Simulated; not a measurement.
# BF (singlet): one geometry, many settings at distance B1–F2 = 1.411 Å

Aim: run BF (singlet) at one geometry under a spread of methods and options, and see what each costs and gives.

The runs use an electronic-structure code, Gaussian basis; the settings change from run to run.

32 further runs of the same task are left out: 14 for a known fault of the program, 14 that didn't finish, 4 set aside as unsound or not needed.

## (1) The system

The geometry derives from a PBE0/def2-TZVP stationary point (not a proven minimum). One bond is set to the value named and the two fragments are kept rigid.

2 atoms, charge 0, spin multiplicity 1.

Atoms are counted from 1 here; the program's logs count them from 0.

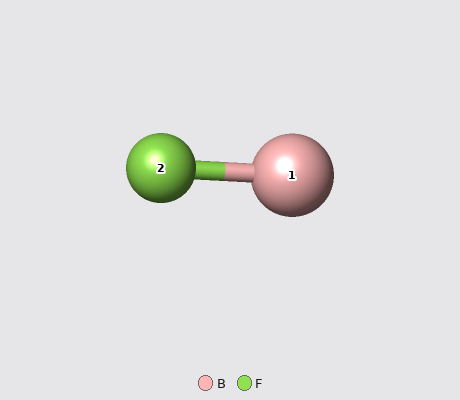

The geometry (boron pink, fluorine green); atoms are numbered from 1 in the order of the file.

## (2) MP2 on RHF/cc-pVDZ

File in.yaml:

```yaml
crystal:
  periodic: [false, false, false]
  atoms:
    - {symbol: B, position_ang: [0.000000, 0.000000, 0.000000]}
    - {symbol: F, position_ang: [0.000000, 0.000000, 1.411000]}
basis:
  gaussian: {orbitals: cc-pVDZ, point_charges: [{charge: -1.00, position_ang: [3.008, -0.330, 0.788]}]}
magnetization: {spin_polarized: false}
hamiltonian: {pseudopotentials: {relativity: none}}
correlation: {method: mp2, electrons: outside_noble_gas}
```

The run is started by

```
$ dft run in.yaml --threads 1 --pin off --events-out ev --progress --plain --max-ram 2393MiB
```

Log:

```text
Functional definition: HF
  name "HF"
  cite "Fock, Z. Phys. 61, 126 (1930) doi:10.1007/BF01340294"
  parent pbe
  exchange = exact_x
  correlation = 0
262 factors; integrals over basis functions are off by at most 6.5e-4 eV
mean field evaluation 1: about -3375.8771 eV, gradient 2.4e1 eV
mean field evaluation 2: about -3375.8784 eV, gradient 2.4e1 eV
mean field evaluation 4: about -3377.1200 eV, gradient 1.6e0 eV
mean field evaluation 8: about -3377.1360 eV, gradient 1.2e-4 eV
mean field -3377.13601855 eV, -124.1074595768 hartree, gradient 2.5e-6 eV, S^2 0.000000; 0 other end points of the search recorded, 0 dependent functions left out
2 core orbitals not correlated: weight in the atoms' cores, before any rotation towards them, 1.000 or more for the frozen orbitals, at most 0.000 for the correlated occupied ones
reference -3377.13601855 eV, -124.1074595768 hartree; 5, 5 occupied and 21, 21 virtual orbitals, 262 factors
second order -6.87935186 eV of doubles, -0.00000000 eV of singles
Total energy: -3384.01537041 eV, -124.3602710945 hartree
```

It took 0.09 s on 1 thread of Intel Xeon Platinum 8488C, shared host.

## (3) NEVPT2(4,2)/STO-3G

File in.yaml:

```yaml
crystal:
  periodic: [false, false, false]
  atoms:
    - {symbol: B, position_ang: [0.000000, 0.000000, 0.000000]}
    - {symbol: F, position_ang: [0.000000, 0.000000, 1.411000]}
basis:
  gaussian: {orbitals: STO-3G}
correlation: {method: sc_nevpt2, electrons: all, active_space: {window: {electrons: 4, orbitals: 2}}}
```

Same command.

Log:

```text
Functional definition: HF
  name "HF"
  cite "Fock, Z. Phys. 61, 126 (1930) doi:10.1007/BF01340294"
  parent pbe
  exchange = exact_x
  correlation = 0
133 factors; integrals over basis functions are off by at most 2.8e-5 eV
mean field evaluation 1: about -3327.3215 eV, gradient 1.8e1 eV
mean field evaluation 2: about -3327.3535 eV, gradient 1.8e1 eV
mean field evaluation 4: about -3328.7740 eV, gradient 1.1e0 eV
mean field evaluation 8: about -3328.7813 eV, gradient 1.0e-5 eV
mean field -3328.78126565 eV, -122.3304551837 hartree, gradient 2.0e-6 eV, S^2 0.000000; 0 other end points of the search recorded, 0 dependent functions left out; unrestricted orbitals would lower it
reference -3328.78126565 eV, -122.3304551837 hartree; 7, 7 occupied and 3, 3 virtual orbitals, 133 factors
state -3328.78126565 eV, -122.3304551837 hartree
state -3328.78126565 eV, -122.3304551837 hartree; corrected -3330.38358023 eV, -122.3893391582 hartree
WARN: 2 active orbitals are nearly empty or full. The corrections depend on them more than the energy does, and are more stable in an active space without them
Total energy: -3330.38358023 eV, -122.3893391582 hartree
```

It took 0.06 s on 1 thread of Intel Xeon Platinum 8488C, shared host.

From the report: 1 determinant; active occupations 2.00, 2.00. The report marks this result as in doubt.

## (4) HF/6-31G

File in.yaml:

```yaml
crystal:
  periodic: [false, false, false]
  atoms:
    - {symbol: B, position_ang: [0.000000, 0.000000, 0.000000]}
    - {symbol: F, position_ang: [0.000000, 0.000000, 1.411000]}
basis:
  gaussian: {orbitals: 6-31G}
magnetization: {spin_polarized: false}
hamiltonian: {xc: hf}
output: {forces: true, orbitals: {seedname: orbitals}}
```

The command is unchanged.

Log:

```text
Functional definition: HF
  name "HF"
  cite "Fock, Z. Phys. 61, 126 (1930) doi:10.1007/BF01340294"
  parent pbe
  exchange = exact_x
  correlation = 0
201 factors; integrals over basis functions are off by at most 1.6e-4 eV
mean field evaluation 1: about -3374.5071 eV, gradient 2.3e1 eV
mean field evaluation 2: about -3374.5094 eV, gradient 2.3e1 eV
mean field evaluation 4: about -3375.6719 eV, gradient 1.3e0 eV
mean field evaluation 8: about -3375.6818 eV, gradient 2.5e-3 eV
mean field -3375.68180742 eV, -124.0540183035 hartree, gradient 4.0e-5 eV, S^2 0.000000; 0 other end points of the search recorded, 0 dependent functions left out
the calculation of the forces begins
reference -3375.68180742 eV, -124.0540183035 hartree; 7, 7 occupied and 11, 11 virtual orbitals, 201 factors
Total energy: -3375.68180742 eV, -124.0540183035 hartree
Atom 0 at     0.000000     0.000000     0.000000 Å, force    -0.000000    -0.000000     2.990407 eV/Å
Atom 1 at     0.000000     0.000000     1.411000 Å, force    -0.000000     0.000000    -2.990407 eV/Å
Dipole moment:     0.000000     0.000000    -0.089601 e Å
```

Wall time 0.09 s (1 thread of Intel Xeon Platinum 8488C, shared host).

## (5) MP2 on UHF/cc-pVDZ

File in.yaml:

```yaml
crystal:
  periodic: [false, false, false]
  atoms:
    - {symbol: B, position_ang: [0.000000, 0.000000, 0.000000]}
    - {symbol: F, position_ang: [0.000000, 0.000000, 1.411000]}
basis:
  gaussian: {orbitals: cc-pVDZ}
magnetization: {spin_polarized: true, initial_magnetization: 0}
correlation: {method: mp2, electrons: outside_noble_gas}
accuracy: high
output: {forces: true}
```

Same command.

Log, cut to the lines that bear on the results:

```text
Functional definition: HF
  name "HF"
  cite "Fock, Z. Phys. 61, 126 (1930) doi:10.1007/BF01340294"
  parent pbe
[...]
514 factors; integrals over basis functions are off by at most 2.4e-9 eV
[...]
mean field -3376.77669925 eV, -124.0942548360 hartree, gradient 1.3e-8 eV, S^2 0.000000; 2 other end points of the search recorded, 0 dependent functions left out
2 core orbitals not correlated: weight in the atoms' cores, before any rotation towards them, 1.000 or more for the frozen orbitals, at most 0.000 for the correlated occupied ones
reference -3376.77669925 eV, -124.0942548360 hartree; 5, 5 occupied and 21, 21 virtual orbitals, 514 factors
second order -6.90897802 eV of doubles, -0.00000000 eV of singles
[...]
Total energy: -3383.68567727 eV, -124.3481550951 hartree
Atom 0 at     0.000000     0.000000     0.000000 Å, force    -0.000000     0.000000     3.861282 eV/Å
Atom 1 at     0.000000     0.000000     1.411000 Å, force    -0.000000     0.000000    -3.861282 eV/Å
Dipole moment:    -0.000000     0.000000     0.077993 e Å
```

It took 0.33 s on 1 thread of Intel Xeon Platinum 8488C, shared host.

From the report: ⟨S²⟩ of the determinant 0.000 (pure singlet: 0.00).

## (6) BCCD on RHF/def2-SVP

File in.yaml:

```yaml
crystal:
  periodic: [false, false, false]
  atoms:
    - {symbol: B, position_ang: [0.000000, 0.000000, 0.000000]}
    - {symbol: F, position_ang: [0.000000, 0.000000, 1.411000]}
basis:
  gaussian: {orbitals: def2-SVP}
magnetization: {spin_polarized: false}
correlation: {method: bccd, electrons: all, diis_vectors: 2}
accuracy: high
scf: {lower_state_search: full}
```

The command is unchanged.

Log, cut to the lines that bear on the results:

```text
Functional definition: HF
  name "HF"
  cite "Fock, Z. Phys. 61, 126 (1930) doi:10.1007/BF01340294"
  parent pbe
[...]
511 factors; integrals over basis functions are off by at most 3.2e-9 eV
[...]
mean field -3373.78166555 eV, -123.9841893775 hartree, gradient 5.0e-8 eV, S^2 0.000000; 0 other end points of the search recorded, 0 dependent functions left out
reference -3373.78166555 eV, -123.9841893775 hartree; 7, 7 occupied and 21, 21 virtual orbitals, 511 factors
second order -6.93041796 eV of doubles, -0.00000000 eV of singles
cycle   1  -6.96430324 eV  change   -3.4e-2 eV  update   9.6e-2
[...]
cycle  24  -7.33257338 eV  change   5.8e-10 eV  update  4.8e-10
Total energy: -3381.11423892 eV, -124.2536564789 hartree
```

It took 0.45 s on 1 thread of Intel Xeon Platinum 8488C, shared host.

From the report: correlation -7.3326 eV; largest double amplitude 0.12.

## (7) BCCD/x2c-TZVPPall

File in.yaml:

```yaml
crystal:
  periodic: [false, false, false]
  atoms:
    - {symbol: B, position_ang: [0.000000, 0.000000, 0.000000]}
    - {symbol: F, position_ang: [0.000000, 0.000000, 1.411000]}
basis:
  gaussian: {orbitals: x2c-TZVPPall, point_charges: [{charge: 1.00, position_ang: [3.593, 0.085, -0.882]}]}
magnetization: {spin_polarized: false}
hamiltonian: {xc: {name: B3LYP}}
correlation: {method: bccd, electrons: all}
accuracy: high
```

The command is unchanged.

Log, cut to the lines that bear on the results:

```text
Functional definition: B3LYP
  name "B3LYP"
  cite "Stephens, Devlin, Chabalowski & Frisch, J. Phys. Chem. 98, 11623 (1994) doi:10.1021/j100096a001"
  cite "Becke, Phys. Rev. A 38, 3098 (1988) doi:10.1103/PhysRevA.38.3098"
  cite "Lee, Yang & Parr, Phys. Rev. B 37, 785 (1988) doi:10.1103/PhysRevB.37.785"
  cite "Vosko, Wilk & Nusair, Can. J. Phys. 58, 1200 (1980) doi:10.1139/p80-159"
[...]
861 factors; integrals over basis functions are off by at most 3.5e-9 eV
[...]
mean field -3396.11789021 eV, -124.8050304938 hartree, gradient 1.0e-8 eV, S^2 0.000000; 0 other end points of the search recorded, 0 dependent functions left out
reference -3380.27420672 eV, -124.2227858649 hartree; 7, 7 occupied and 55, 55 virtual orbitals, 861 factors
second order -10.35955968 eV of doubles, -0.36500025 eV of singles
cycle   1  -10.07370926 eV  change    6.3e-1 eV  update   1.2e-1
[...]
cycle  22  -10.57848638 eV  change  -5.4e-10 eV  update  5.2e-10
Total energy: -3390.85269310 eV, -124.6115380691 hartree
Relativity: scalar
```

Wall time 3.6 s (1 thread of Intel Xeon Platinum 8488C, shared host); peak memory 0.28 GiB.

From the report: correlation -10.5785 eV; largest double amplitude 0.09.

## (8) The runs in one table

Where basis and cores are those of an earlier RCCSDTQ/cc-pVDZ run (-3384.3506 eV), and the state is the same kind, the miss against it is given. † marks a result that the program doubts.

| level | correlated | functions | energy (eV) | from RCCSDTQ (meV) | time |
| --- | --- | --- | --- | --- | --- |
| MP2 on RHF/cc-pVDZ (beside a point charge) | outside noble gas | 28 | -3384.0154 |  | 0.09 s |
| NEVPT2(4,2)/STO-3G † | all | 10 | -3330.3836 |  | 0.06 s |
| HF/6-31G |  | 18 | -3375.6818 |  | 0.09 s |
| MP2 on UHF/cc-pVDZ | outside noble gas | 28 | -3383.6857 | 664.9 | 0.33 s |
| BCCD on RHF/def2-SVP | all | 28 | -3381.1142 |  | 0.45 s |
| BCCD/x2c-TZVPPall (beside a point charge, on B3LYP orbitals) | all | 62 | -3390.8527 |  | 3.6 s |

## (9) What came out

| quantity | value |
| --- | --- |
| runs | 6 |
| quickest | NEVPT2(4,2)/STO-3G †, 0.06 s |
| slowest | BCCD/x2c-TZVPPall (beside a point charge, on B3LYP orbitals), 3.6 s |

In words: Total energies in different bases, with other cores or another treatment of relativity can't be set against each other. BCCD/x2c-TZVPPall (beside a point charge, on B3LYP orbitals) took 60 times as long as NEVPT2(4,2)/STO-3G †; the jobs differ in more than the method.
